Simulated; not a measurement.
# C3H5Cl: single points with varied inputs, part 2 of 2

Gaussian basis; the settings change from run to run.

**8. BLYP/6-31G**

Set apart from the defaults: charge +1, multiplicity 2, atoms shaken by 0.15 Å, relativity set to scalar, the search for lower states set to off.

in.yaml

```yaml
crystal:
  periodic: [false, false, false]
  atoms:
    - {symbol: C, position_ang: [-0.085764, 1.070297, -0.379019]}
    - {symbol: C, position_ang: [-0.038446, -0.023024, -0.220869]}
    - {symbol: C, position_ang: [0.314046, -1.130658, 0.765182]}
    - {symbol: Cl, position_ang: [-0.593979, -1.232325, -1.590739]}
    - {symbol: H, position_ang: [-0.442676, 1.857108, -1.058760]}
    - {symbol: H, position_ang: [0.279620, 1.969606, 0.430464]}
    - {symbol: H, position_ang: [-0.501094, -1.486796, 0.943012]}
    - {symbol: H, position_ang: [1.300413, -1.681664, 0.360626]}
    - {symbol: H, position_ang: [0.679456, -0.287355, 1.646536]}
basis:
  gaussian: {orbitals: 6-31G}
total_charge: 1
magnetization: {spin_polarized: true, initial_magnetization: 1}
hamiltonian: {xc: {name: BLYP}, pseudopotentials: {relativity: scalar}}
scf: {lower_state_search: off}
output: {forces: true}
```

Started as:

```bash
> dft run in.yaml --threads 2 --pin off --events-out ev --progress --plain --max-ram 4352MiB
```

What it wrote, shortened:

```text
Functional definition: BLYP
  name "BLYP"
  cite "Becke, Phys. Rev. A 38, 3098 (1988) doi:10.1103/PhysRevA.38.3098"
  cite "Lee, Yang & Parr, Phys. Rev. B 37, 785 (1988) doi:10.1103/PhysRevB.37.785"
[...]
681 factors; integrals over basis functions are off by at most 2.4e-4 eV
[...]
mean field -15731.31259680 eV, -578.1150748658 hartree, gradient 3.0e-6 eV, S^2 0.751533; 0 other end points of the search recorded, 0 dependent functions left out
[...]
reference -15731.31284231 eV, -578.1150838882 hartree; 20, 19 occupied and 30, 31 virtual orbitals, 681 factors
Total energy: -15731.31284231 eV, -578.1150838882 hartree
Relativity: scalar
Atom 0 at    -0.085764     1.070297    -0.379019 Å, force    -0.235904    28.378671    -1.087440 eV/Å
Atom 1 at    -0.038446    -0.023024    -0.220869 Å, force     1.324413   -22.886709     3.257564 eV/Å
Atom 2 at     0.314046    -1.130658     0.765182 Å, force    12.345928     7.046562    -2.223121 eV/Å
Atom 3 at    -0.593979    -1.232325    -1.590739 Å, force    -0.711805    -1.075909    -1.399409 eV/Å
Atom 4 at    -0.442676     1.857108    -1.058760 Å, force    -0.084549    -1.096896    -0.940608 eV/Å
Atom 5 at     0.279620     1.969606     0.430464 Å, force    -0.602488    -2.727772    -1.043529 eV/Å
Atom 6 at    -0.501094    -1.486796     0.943012 Å, force    -9.290819    -5.807006     3.163535 eV/Å
Atom 7 at     1.300413    -1.681664     0.360626 Å, force    -2.214082     0.473785     1.524547 eV/Å
Atom 8 at     0.679456    -0.287355     1.646536 Å, force    -0.530693    -2.304726    -1.251538 eV/Å
Dipole moment:     0.222842     0.455235     0.473154 e Å
Checks for a lower state left out: stability, starts, cluster_reference, orbital_swaps, neighbouring_geometries, increment
```

Run time: 2.6 s. Hardware: 2 threads of Arm Neoverse N1, shared host.

Largest force 28.400 eV/Å, ⟨S²⟩ 0.752.

**9. revPBE/x2c-TZVPPall**

Options: atoms shaken by 0.03 Å, a grid of angular degree 47, D3(BJ) with three-body dispersion.

in.yaml

```yaml
crystal:
  periodic: [false, false, false]
  atoms:
    - {symbol: C, position_ang: [-0.249274, 1.329955, -0.472474]}
    - {symbol: C, position_ang: [-0.182870, -0.016812, -0.409163]}
    - {symbol: C, position_ang: [0.287716, -0.885921, 0.726620]}
    - {symbol: Cl, position_ang: [-0.788967, -0.965180, -1.723982]}
    - {symbol: H, position_ang: [-0.621338, 1.862374, -1.276749]}
    - {symbol: H, position_ang: [0.140383, 1.857803, 0.356326]}
    - {symbol: H, position_ang: [-0.457071, -1.466154, 1.106855]}
    - {symbol: H, position_ang: [1.180244, -1.508630, 0.343908]}
    - {symbol: H, position_ang: [0.699286, -0.246220, 1.508499]}
basis:
  gaussian: {orbitals: x2c-TZVPPall, final_grid: {core_spheres: 20, valence_spheres: 16, degree: 47}}
hamiltonian: {xc: {name: revPBE}, dispersion: d3bjatm}
output: {forces: true}
```

Same command.

What it wrote, shortened:

```text
Functional definition: revPBE
  name "revPBE"
  cite "Zhang & Yang, Phys. Rev. Lett. 80, 890 (1998) doi:10.1103/PhysRevLett.80.890"
  cite "Perdew, Burke & Ernzerhof, Phys. Rev. Lett. 77, 3865 (1996) doi:10.1103/PhysRevLett.77.3865"
[...]
1132 factors; their error is unknown
[...]
mean field -15752.94571267 eV, -578.9100772106 hartree, gradient 1.7e-5 eV, S^2 0.000000; 0 other end points of the search recorded, 0 dependent functions left out
[...]
reference -15752.94575710 eV, -578.9100788431 hartree; 20, 20 occupied and 185, 185 virtual orbitals, 1132 factors
Total energy: -15753.41540087 eV, -578.9273379334 hartree
Relativity: scalar
Atom 0 at    -0.249274     1.329955    -0.472474 Å, force     0.728304    -2.302700     1.191313 eV/Å
Atom 1 at    -0.182870    -0.016812    -0.409163 Å, force    -0.382237     0.568318     0.203179 eV/Å
Atom 2 at     0.287716    -0.885921     0.726620 Å, force     3.820417     1.772710    -1.804122 eV/Å
Atom 3 at    -0.788967    -0.965180    -1.723982 Å, force    -0.280893    -0.365190    -0.698612 eV/Å
Atom 4 at    -0.621338     1.862374    -1.276749 Å, force    -0.764296     0.939047    -1.718678 eV/Å
Atom 5 at     0.140383     1.857803     0.356326 Å, force     0.378771     0.759168     0.955929 eV/Å
Atom 6 at    -0.457071    -1.466154     1.106855 Å, force    -2.223545    -1.976283     1.018869 eV/Å
Atom 7 at     1.180244    -1.508630     0.343908 Å, force    -1.283460     0.454911     0.542672 eV/Å
Atom 8 at     0.699286    -0.246220     1.508499 Å, force     0.006937     0.150019     0.309451 eV/Å
Dipole moment:     0.113930     0.078679     0.268788 e Å
```

Run time: 8 s. Hardware: 2 threads of Arm Neoverse N1, shared host.

Largest force 4.582 eV/Å, dipole 1.45 D.

**10. PBE-QIDH/aug-cc-pVDZ**

Set apart from the defaults: charge -1, multiplicity 2, coordinates scaled by 0.96, the search for lower states set to off.

in.yaml

```yaml
crystal:
  periodic: [false, false, false]
  atoms:
    - {symbol: C, position_ang: [-0.212878, 1.245195, -0.456905]}
    - {symbol: C, position_ang: [-0.173598, -0.023785, -0.412051]}
    - {symbol: C, position_ang: [0.319947, -0.818081, 0.665687]}
    - {symbol: Cl, position_ang: [-0.737187, -0.918723, -1.704285]}
    - {symbol: H, position_ang: [-0.587789, 1.756380, -1.278978]}
    - {symbol: H, position_ang: [0.139380, 1.797993, 0.350615]}
    - {symbol: H, position_ang: [-0.431831, -1.451705, 1.031873]}
    - {symbol: H, position_ang: [1.111198, -1.427027, 0.343401]}
    - {symbol: H, position_ang: [0.657524, -0.204695, 1.444227]}
basis:
  gaussian: {orbitals: aug-cc-pVDZ}
total_charge: -1
magnetization: {spin_polarized: true, initial_magnetization: 1}
hamiltonian: {xc: {name: PBE-QIDH}}
scf: {lower_state_search: off}
```

The command is unchanged.

What it wrote, shortened:

```text
Functional definition: PBE-QIDH
  name "PBE-QIDH"
  cite "Brémond, Sancho-García, Pérez-Jiménez & Adamo, J. Chem. Phys. 141, 031101 (2014) doi:10.1063/1.4890314"
  cite "Perdew, Burke & Ernzerhof, Phys. Rev. Lett. 77, 3865 (1996) doi:10.1103/PhysRevLett.77.3865"
[...]
1401 factors; integrals over basis functions are off by at most 4.4e-4 eV
[...]
a density is far from that of the atoms, so the factors are made again for it
1414 factors; integrals over basis functions are off by at most 3.7e-4 eV
[...]
mean field -15696.24738825 eV, -576.8264522196 hartree, gradient 2.7e-6 eV, S^2 0.750066; 1 other end points of the search recorded, 0 dependent functions left out
8 core orbitals not correlated: weight in the atoms' cores, before any rotation towards them, 1.000 or more for the frozen orbitals, at most 0.000 for the correlated occupied ones
reference -15696.24740008 eV, -576.8264526545 hartree; 13, 12 occupied and 120, 121 virtual orbitals, 1414 factors
second order -17.77767420 eV of doubles, -0.00000000 eV of singles
Total energy: -15702.17329148 eV, -577.0442251467 hartree
Checks for a lower state left out: stability, starts, cluster_reference, orbital_swaps, neighbouring_geometries, increment
```

Run time: 27 s. Hardware: 2 threads of Arm Neoverse N1, shared host; peak memory 0.41 GiB.

⟨S²⟩ 0.750.

**11. The runs in one table**

```
               level  charge  multiplicity               geometry  functions  energy (eV)     time
   HSE06/aug-pcseg-2       0             1                 shaken        303   -15703.430     12 s
LC-wPBE/x2c-TZVPPall       0             1                relaxed        205   -15750.808     25 s
        wPBEh/6-31G*       0             1                relaxed         74   -15706.981    2.8 s
 PBE-QIDH/def2-TZVPP       0             1                relaxed        205   -15705.525      6 s
         RPA/pcseg-2      -1             2  relaxed, point charge        194   -15705.066  2.2 min
 revPBE0/aug-cc-pVTZ       0             1                relaxed        303   -15713.211     13 s
          BLYP/6-31G       1             2                 shaken         50   -15731.313    2.6 s
 revPBE/x2c-TZVPPall       0             1                 shaken        205   -15753.415      8 s
PBE-QIDH/aug-cc-pVDZ      -1             2                 scaled        141   -15702.173     27 s
```

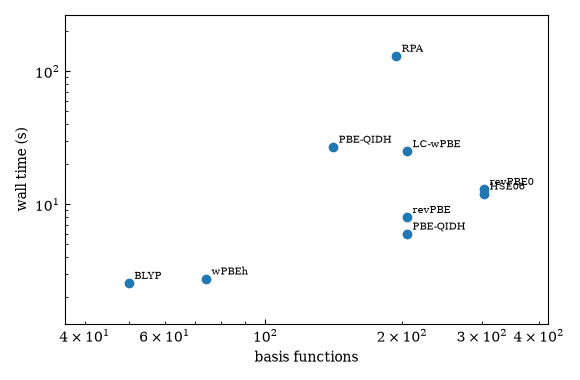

Wall time against the number of basis functions (shared host).

**12. What came out**

This closing draws on all 2 parts.

| quantity | value |
| --- | --- |
| runs | 9 |
| quickest | BLYP/6-31G, 2.6 s |
| slowest | RPA/pcseg-2, 2.2 min |
| spread of total energies, same state and geometry | 45.3 eV |
| dipole, same state and geometry | 1.66 to 1.71 D |

What this shows: Run time spans a factor of 51, from BLYP/6-31G to RPA/pcseg-2. The jobs differ in tasks and options as well as level. The totals spread over 45 eV; they can't be compared across methods or bases. Some of these runs are scalar-relativistic and others not, which shifts the totals of all-electron atoms past neon by eV; core potentials, where a basis has them, take the core out of the total altogether. At the PBE0-D4/def2-TZVP geometry and in the same state, runs without warnings or point charges leave forces up to 0.34 eV/Å (wPBEh/6-31G*), against 4.6 eV/Å where the atoms were moved.
